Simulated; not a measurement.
## H_N in GaN (P6_3mc), charge +3

How does the lattice of GaN (P6_3mc) respond to H_N at charge +3, and which states lie at the filling edge? The model is a cell of 72 host atoms with 1 N taken out and 1 H put in.

Calculated with an electronic-structure code; plane-wave PAW DFT, r2SCAN and HSE06; relaxation and single points of a defect supercell at fixed charge in a uniform background.

**1. The starting structure**

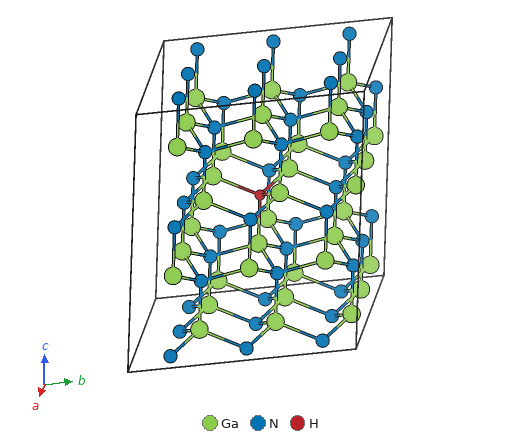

Start, viewed slightly off an axis; gallium green, nitrogen blue, hydrogen red. Some periodic images of atoms are drawn too.

The cell holds 72 atoms: 36 Ga, 35 N and 1 H. Its edges and angles: a = 9.550 Å, b = 9.550 Å, c = 10.368 Å, α = 90.0°, β = 90.0°, γ = 120.0°. It derives from GaN (space group P6_3mc). Nearest the centre at fractional (0.556, 0.444, 0.438): H35 at 0.00 Å, Ga26 at 1.95 Å, Ga58 at 1.95 Å, Ga34 at 1.95 Å, Ga33 at 1.95 Å, N28 at 3.18 Å, N32 at 3.18 Å, N60 at 3.18 Å. The cell carries charge +3.

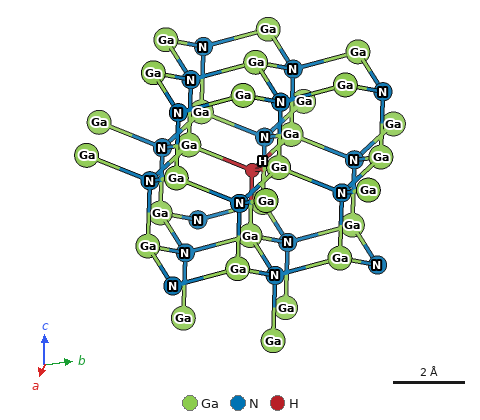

The atoms within 5 Å of the centre.

As a file:

```xyz
72
Lattice="9.5498 0.0000 0.0000 -4.7749 8.2704 0.0000 0.0000 0.0000 10.3677" Properties=species:S:1:pos:R:3 pbc="T T T"
Ga    1.5916    0.9189    2.5873
Ga    0.0000    1.8378    5.1792
N     1.5916    0.9189    4.5405
N     0.0000    1.8378    1.9486
Ga    1.5916    0.9189    7.7711
Ga    0.0000    1.8378   10.3630
N     1.5916    0.9189    9.7243
N     0.0000    1.8378    7.1324
Ga    0.0000    3.6757    2.5873
Ga   -1.5917    4.5947    5.1792
N     0.0000    3.6757    4.5405
N    -1.5917    4.5947    1.9486
Ga    0.0000    3.6757    7.7711
Ga   -1.5917    4.5947   10.3630
N     0.0000    3.6757    9.7243
N    -1.5917    4.5947    7.1324
Ga   -1.5917    6.4325    2.5873
Ga   -3.1833    7.3515    5.1792
N    -1.5917    6.4325    4.5405
N    -3.1833    7.3515    1.9486
Ga   -1.5917    6.4325    7.7711
Ga   -3.1833    7.3515   10.3630
N    -1.5917    6.4325    9.7243
N    -3.1833    7.3515    7.1324
Ga    4.7750    0.9189    2.5873
Ga    3.1832    1.8378    5.1792
N     4.7750    0.9189    4.5405
N     3.1832    1.8378    1.9486
Ga    4.7750    0.9189    7.7711
Ga    3.1832    1.8378   10.3630
N     4.7750    0.9189    9.7243
N     3.1832    1.8378    7.1324
Ga    3.1833    3.6757    2.5873
Ga    1.5916    4.5947    5.1792
H     3.1833    3.6757    4.5405
N     1.5916    4.5947    1.9486
Ga    3.1833    3.6757    7.7711
Ga    1.5916    4.5947   10.3630
N     3.1833    3.6757    9.7243
N     1.5916    4.5947    7.1324
Ga    1.5917    6.4325    2.5873
Ga    0.0000    7.3515    5.1792
N     1.5917    6.4325    4.5405
N     0.0000    7.3515    1.9486
Ga    1.5917    6.4325    7.7711
Ga    0.0000    7.3515   10.3630
N     1.5917    6.4325    9.7243
N     0.0000    7.3515    7.1324
Ga    7.9582    0.9189    2.5873
Ga    6.3666    1.8378    5.1792
N     7.9582    0.9189    4.5405
N     6.3666    1.8378    1.9486
Ga    7.9582    0.9189    7.7711
Ga    6.3666    1.8378   10.3630
N     7.9582    0.9189    9.7243
N     6.3666    1.8378    7.1324
Ga    6.3666    3.6757    2.5873
Ga    4.7749    4.5947    5.1792
N     6.3666    3.6757    4.5405
N     4.7749    4.5947    1.9486
Ga    6.3666    3.6757    7.7711
Ga    4.7749    4.5947   10.3630
N     6.3666    3.6757    9.7243
N     4.7749    4.5947    7.1324
Ga    4.7749    6.4325    2.5873
Ga    3.1833    7.3515    5.1792
N     4.7749    6.4325    4.5405
N     3.1833    7.3515    1.9486
Ga    4.7749    6.4325    7.7711
Ga    3.1833    7.3515   10.3630
N     4.7749    6.4325    9.7243
N     3.1833    7.3515    7.1324
```

Known beforehand: the electronic dielectric constant, (5.83, 5.83, 6.02), and the static one, (10.10, 10.10, 11.19), computed on the host (DFPT, PBEsol).

The cell's shortest repeat is 9.5 Å.

The total moment is held at 1 μB.

**2. Geometry, r2SCAN**

Random displacements of about 0.05 Å break the site symmetry at the start, so that the relaxation can reach a distorted minimum if there is one. Forces are taken at one point at (¼, ¼, ¼). The cell holds 3 electrons fewer than the neutral one, with a uniform background that keeps it neutral on the whole. The electron count is odd, so at least one spin is unpaired; this run locks the moment at 1 μB.

File qp3_M1.relax/input.yaml:

```yaml
crystal:
  lattice:
    - [3.18327261, 0.0, 0.0]
    - [-1.5916363, 2.75679494, 0.0]
    - [0.0, 0.0, 5.18383173]
  atoms:
    - { symbol: Ga, position: [0.666667, 0.333333, 0.499106] }
    - { symbol: Ga, position: [0.333333, 0.666667, 0.999106] }
    - { symbol: "N", position: [0.666667, 0.333333, 0.875894] }
    - { symbol: "N", position: [0.333333, 0.666667, 0.375894] }
  supercell: [3, 3, 2]
  defects: [{ substitution: { at: 34, symbol: H } }]
total_charge: 3
basis:
  ecutwfc: 500
  xc_grid: 2
hamiltonian:
  xc: r2scan
  pseudopotentials: { kind: paw, paw: { folder: soft_1 } }
kpoints:
  mp_grid: { grid: [1, 1, 1], shift: [0.25, 0.25, 0.25] }
magnetization:
  spin_polarized: true
  initial_magnetization: 1
  spin_locking: { lock_magnetization: hard }
scf:
  occupations: { method: fixed }
  max_iter: 60
output:
  forces: true
  charged_corrections:
    epsilon: [5.83, 5.83, 6.02]
    static_epsilon: [10.1, 10.1, 11.19]
    defect_position: [0.555556, 0.444444, 0.437947]
relax:
  f_tol: 0.02
  max_steps: 60
  random_displacement: { amplitude: 0.05, seed: 1450 }
checkpoint:
  write: "../qp3_M1.relax.run"
  compress: false
  write_wavefunctions: true
  write_every: 100000
```

Command:

```sh
> dft run input.yaml --threads 32 --pin off --max-ram 84787MiB --backend cuda --events-out ev --progress --plain --runs-dir out --max-vram 78GiB
```

Numbers of over 12 decimals in the logs are rounded to 6 here.

Log:

```text
[... repeated set-up lines and file paths are left out, and long positions are rounded to six places ...]
Warning: This run holds its total moment fixed (magnetization.spin_locking.lock_magnetization: hard) and mixes its density by anderson or broyden (scf.mixing.algorithm, typed or taken by auto). [...]
Engine: dft, aarch64-unknown-linux-gnu
Pseudopotentials: kind: paw
Pseudopotential: Ga, paw, valence charge 13, recommended cutoff 500 eV (meta_gga), soft_1/Ga.paw
Pseudopotential: N, paw, valence charge 5, recommended cutoff 500 eV (meta_gga), soft_1/N.paw
Pseudopotential: H, paw, valence charge 1, recommended cutoff 500 eV (meta_gga), soft_1/H.paw
Functional definition: r2SCAN
  parameter k0 = 0.174
  parameter k1 = 0.065
  parameter a1 = 4.9479
  exchange = r2scan_x(k0 = k0, k1 = k1, a1 = a1)
  correlation = r2scan_c
[...]
Crystal: 72 atoms, lattice volume = 818.845 Å³
Basis set: ecut = 500 eV, 20899 PW (Γ), exchange–correlation on 144×144×160 points (8 copies of the dense FFT grid, shifted against one another)
Bands: 393, of which v1, the nominal top of the filled ones, is band 321 counted from 1 (320 counted from 0)
Symmetry: 1 space group operations
k-points: 1
Non-local potential: Ga, projectors of the file, l = 0: 2, l = 1: 2, l = 2: 3, l = 3: 1
Non-local potential: N, projectors of the file, l = 0: 2, l = 1: 2, l = 2: 1
Non-local potential: H, projectors of the file, l = 0: 2, l = 1: 1
PAW form: soft (Blöchl's): semilocal exchange-correlation on the pseudo side does not see the compensation charge
PAW frozen core: Ga, regenerated for the run's functional (the file was generated under x = pbe(κ = 0.804, μ = 0.219515), c = pbe(β = 0.066725))
PAW frozen core: N, regenerated for the run's functional (the file was generated under x = pbe(κ = 0.804, μ = 0.219515), c = pbe(β = 0.066725))
PAW one-centre angular grid: Ga, 590 points (default); XC on 160 Gauss nodes
PAW one-centre angular grid: N, 302 points (default); XC on 160 Gauss nodes
PAW one-centre angular grid: H, 302 points (default); XC on 160 Gauss nodes
Initial density: superposition of atomic densities (chi_scale 0.1, normalization cell, long waves kept (reshape's long-wave potential 0.24 eV rms))
Starting moments: Σ|m| = 1 μB on 72 of 72 sites
Initial wavefunctions: pseudopotential atomic-orbital guess
[...]
Functional: x = r2scan, c = r2scan; τ floored in thin density (d = 2e-4 eV/Å³)
SCF iter   1: F=—  HF=-150030.597755 eV  |Δ(HF+E_count)|=         —  Δρ=6.43e-2 (↑6.36e-2 ↓6.43e-2)  dr2=9.69e1  dr2_τ=2.36e0  dr2_m=3.94e-2  M=1.000 μB ∫|m|=1.034 μB  Hψ=2038
preconditioner: auto → Resta (q_TF=auto, 2.619 Å⁻¹)  ε∞=4.3  [insulator: Δε(μ)=0.033 eV  Ē_g=18.140 eV  n_scr=236 (ndim 8)  ℏωp=32.9 eV  f_vac=0.000  ε∞_Penn≈4.3]
spin=Collinear: Resta preconditioning applied to the charge; magnetization (m = ρ↑ − ρ↓) channel mixes plain (no charge-response kernel on spin).
SCF iter   2: F=—  HF=-150012.268937 eV  |Δ(HF+E_count)|=    1.83e1  Δρ=4.08e-2 (↑4.08e-2 ↓4.03e-2)  dr2=3.50e1  dr2_τ=1.32e-1  dr2_m=1.10e-3  M=1.000 μB ∫|m|=1.220 μB  Hψ=1483  κ⁻¹=1.0e0(r=1)
[...]
SCF iter  15: F=-150007.441773 eV  HF=-150007.441772 eV  |Δ(HF+E_count)|=   1.02e-6  Δρ=7.57e-6 (↑4.41e-6 ↓7.57e-6)  dr2=6.38e-7  dr2_τ=6.45e-9  dr2_m=6.00e-8  M=1.000 μB ∫|m|=1.248 μB  Hψ=1514
SCF 1 converged in 15 iterations: F = -150007.441773 eV  dr2 = 6.38e-7
  greatest PAW one-centre occupation: 0.994 electrons in one spin orbital (limit 2), on the Ga atom at site 33 (counted from 0), in its partial waves of l = 2
relax step   1: F+E_penalty+E_count = -150007.44177255 eV  Δ(F+E_penalty+E_count) = +0.000e0 eV  max|allowed force component| = 2.793e0 eV/Å  Δτ_max = 0.0000 Å  (15 SCF iters, dr2 threshold 1.00e-5 eV, accepted)
[...]
Starting moments: Σ|m| = 1 μB on 72 of 72 sites; this step starts from the density that it was given
[...]
SCF 2 converged in 10 iterations: F = -150009.576166 eV  dr2 = 7.32e-6
[...]
SCF 3 converged in 8 iterations: F = -150010.104034 eV  dr2 = 5.97e-6
[...]
SCF 4 converged in 9 iterations: F = -150010.148746 eV  dr2 = 5.52e-7
[...]
SCF 5 converged in 8 iterations: F = -150010.153861 eV  dr2 = 1.90e-7
[...]
SCF 6 converged in 7 iterations: F = -150010.155399 eV  dr2 = 7.99e-8
[...]
SCF 7 converged in 8 iterations: F = -150010.157905 eV  dr2 = 1.79e-7
[...]
SCF 8 converged in 10 iterations: F = -150010.159154 eV  dr2 = 2.03e-8
[...]
SCF 9 converged in 9 iterations: F = -150010.158478 eV  dr2 = 1.34e-7
[...]
SCF 10 converged in 10 iterations: F = -150010.159868 eV  dr2 = 1.09e-8
[...]
iter 1 solved again at ethr=1.80e-12 eV; its pass at ethr=3.10e-3 eV (dr2=1.16e-8 eV) is discarded
SCF iter   1: F=—  HF=-150010.159868 eV  |Δ(HF+E_count)|=         —  Δρ=6.98e-7 (↑6.98e-7 ↓6.85e-7)  dr2=1.09e-8  dr2_τ=8.31e-11  dr2_m=1.49e-10  M=1.000 μB ∫|m|=1.248 μB  Hψ=2821
[...]
SCF iter   2: F=-150010.159868 eV  HF=-150010.159868 eV  |Δ(HF+E_count)|=   4.51e-9  Δρ=5.32e-7 (↑5.20e-7 ↓5.32e-7)  dr2=6.64e-9  dr2_τ=3.11e-11  dr2_m=1.02e-11  M=1.000 μB ∫|m|=1.248 μB  Hψ=1432
SCF 11 converged in 2 iterations: F = -150010.159868 eV  dr2 = 6.64e-9
[...]
NSCF: frozen V_eff on 1 k-points
the band table was solved once a step of the walk had ended and its energy, with any forces and stress, was formed, with the checks that follow a solve (2820 applications of the Hamiltonian). They found nothing against the state; [...]
SCF converged after 2 iterations
Stability not checked: this state was not tested for a lower state beside it, because the mixer in use, unlike msr1, does not test its closes by its own steps (another_mixer; see scf.mixing.algorithm and scf.lower_state_search)
Magnetization: 1.0000 μB (321.0000 up, 320.0000 down)
Absolute magnetization: 1.2500 μB (∫|ρ↑−ρ↓|, with the PAW one-centre terms)
Spin contamination: 0.0014 ħ² per cell (⟨S²⟩ above its minimum at these occupations)
Per-site moments (μB) at R_I (Å): [(0.0014443, 0.798881), (0.000571825, 0.799609), (0.014259, 0.781408), [... 6 left out ...]
Free energy (F): -150010.159868 eV
Harris-Foulkes:  -150010.159868 eV  (|F-HF|=5.01e-9)
Internal energy: -150010.159868 eV  (E = F + TS)
E sigma→0 (E₀):  -150010.159868 eV
Fermi energy:    8.970294 (↑ 8.948882, ↓ 8.970294) eV
--- Per-component energies (eV) ---
  E_band       = -631.196029
  E_kinetic    = 8494.547369
  E_local      = -51549.950950  (includes V_loc(G=0)·N_el)
  E_nonlocal   = -1949.904334
  E_hartree    = 32636.308014
  E_xc         = -4089.928760
  E_vxc        = -4925.773936  (∫ρ·V_xc dr)
  E_paw        = -76951.897016  (= ΣΔE_a)
  E_vpaw       = -16240.717278  (= ΣTr[D̂ρ^β])
  E_aug_tail   = 0.000835  (compensation charges beyond the density's cutoff)
  E_vtau       = 267.986534  (kinetic-family band-sum trace: ∫τ·v_τ [+ j·A + Jᵃ·Aᵃ] dr)
  E_ewald      = -56574.789904
  E_core_change = -24.545120  (= ΣΔE_core)
  E_smearing   = -0.000000  (= −TS)
  E_closure    = -0.000000  (closes the sum)
  E_deformation_potential = 53.991991  (in the stress; not in F)
  Σ components = -150010.159868   (vs F -150010.159868, Δ=0.00e0)
--- Forces (eV/Å), atoms counted from 1 ---
  atom   1  Ga    -0.00185764     0.00001830    -0.00252471
  atom   2  Ga    -0.00282402     0.00272605     0.00152257
  [... 4 atoms left out ...]
  [... 66 more lines of this table ...]
  max |Σ_I F_I| component: 9.03e-3 eV/Å
--- Charged-cell corrections in eV (Makov–Payne, q = +3.000 e, ε = [10.100, 10.100, 11.190]) ---
  F (periodic)     = -150010.159868  (uncorrected; the corrections below are reported, never added to it)
  E_corr1          = +1.888893  (monopole, q²α_M/2ε̄L, of the cell on which ε is isotropic)
  F Makov-Payne    = -150008.270974  (F + E_corr1; no measured alignment; for a localised charge, not one spread in a band: unchecked)
  no potential alignment in this run, which stands beside a crystal: run the host's input off dft write-host-input, and read the two finished runs by dft place-levels (neither reads a slab, a wire or a sheet, whose cell leaves a vacuum)
--- Band table (eV) ---
  k-point 0 ↑: bands = ["-7.2724", "-7.1097", "-7.0440", "-7.0000", "-6.8784", "-6.7954", "-6.7467", "-6.7193", "-6.6773", "-6.6385", [... rest cut ...]
  k-point 0 ↓: bands = ["-7.2431", "-7.0808", "-7.0191", "-6.9696", "-6.8411", "-6.7636", "-6.7260", "-6.6989", "-6.6541", "-6.6137", [... rest cut ...]
--- Relaxed structure (10 steps of the walk, 9 accepted, 0 SCFs on fresh bases) ---
  F+E_penalty+E_count = -150010.15986755 eV   max|allowed force component| = 8.195e-3 eV/Å
  atoms:
    - { symbol: Ga, position: [0.220447, 0.110146, 0.249169] }
    - { symbol: Ga, position: [0.108861, 0.221545, 0.500928] }
    [... 4 atoms left out ...]
  [... 66 more lines of this table ...]
```

The job ended after 14 s (1 × NVIDIA GB200 with 32 threads of Arm Neoverse V2, shared host; peak memory 2.4 GiB; 48 s of CPU time).

The steps of the relaxation:

```
step  energy less that of the first step (eV)  largest force component (eV/Å)
   1                                   0.0000                          2.7934
   2                                  -2.1344                          1.1295
   3                                  -2.6623                          0.2439
   4                                  -2.7070                          0.0875
   5                                  -2.7121                          0.0871
   6                                  -2.7136                          0.0584
   7                                  -2.7161                          0.0286
   8                                  -2.7174                          0.0428
   9                                  -2.7167                          0.0486
  10                                  -2.7181                          0.0082
```

Relaxation step 9 was tried and not accepted.

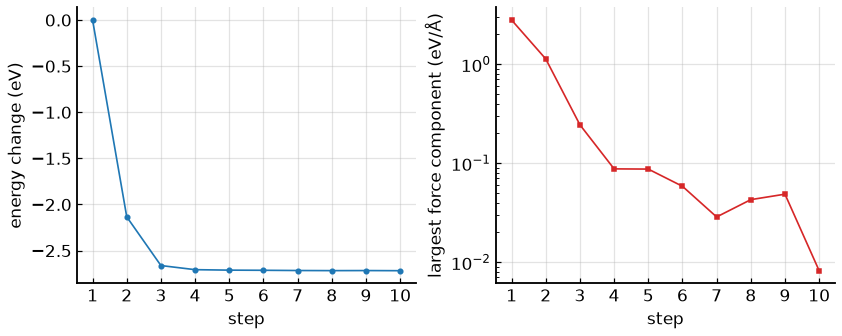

Energy and largest force along the relaxation.

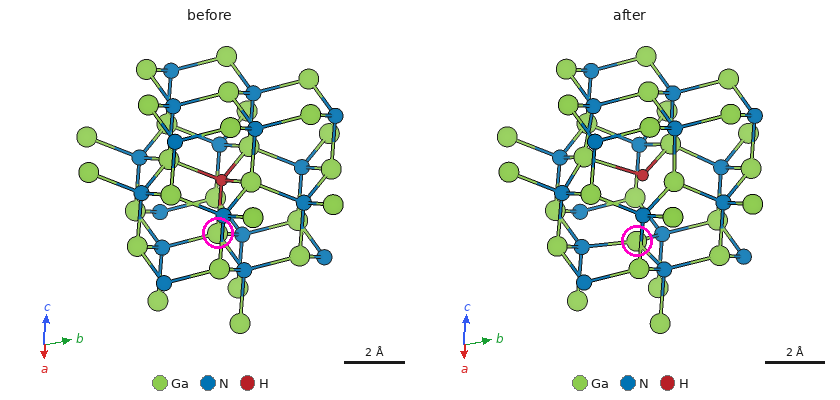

Before and after: the atoms that start within 5 Å of the centre. Ga33, which moves most, is ringed if it is among them.

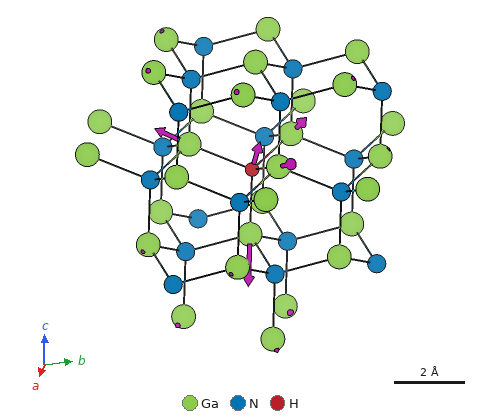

Displacements in the relaxation from the typed sites near the centre, exaggerated, the mean shift taken out; the longest in the cell stands for 0.31 Å.

The atoms that moved most (Å, from the sites as typed, ahead of the random displacement, the mean shift of all atoms taken out):

```csv
atom,dx,dy,dz,length
Ga33,-0.002,-0.001,-0.307,0.307
Ga58,0.176,0.105,0.080,0.220
Ga26,-0.005,-0.179,0.070,0.192
H35,-0.098,0.030,0.134,0.169
Ga34,-0.104,0.059,0.050,0.130
Ga38,-0.028,0.016,-0.032,0.046
Ga30,-0.006,-0.018,-0.031,0.036
Ga62,0.013,0.013,-0.028,0.033
```

The largest force component ends at 0.0082 eV/Å, within the tolerance of 0.02 eV/Å. The energy fell by 2.72 eV, counted from the randomly displaced start.

Neighbours of H35 at the end:

| atom | distance (Å) |
| --- | --- |
| Ga34 | 1.939 |
| Ga26 | 2.127 |
| Ga58 | 2.193 |
| Ga33 | 2.397 |
| N40 | 3.007 |
| N11 | 3.077 |
| N32 | 3.090 |
| N43 | 3.100 |
| Ga37 | 3.110 |
| N64 | 3.119 |
| N3 | 3.158 |

[end of part 1 of 2]

[Logs are printed without paths, hosts, clocks, repeated set-up lines and the standing remarks that a program may print on its own settings, such as how far it seeks lower states.]

[Hosts, paths, dates, database ids (printed as entryN), source tags and the programs' standing remarks are cut or masked in the printed files.]

[A defect's name tells the site on which it was built; relaxed atoms can leave that site.]

[For some hosts the program warned that the k-mesh of the response run may be too coarse for force constants and the static dielectric constant; such warnings are not shown here.]
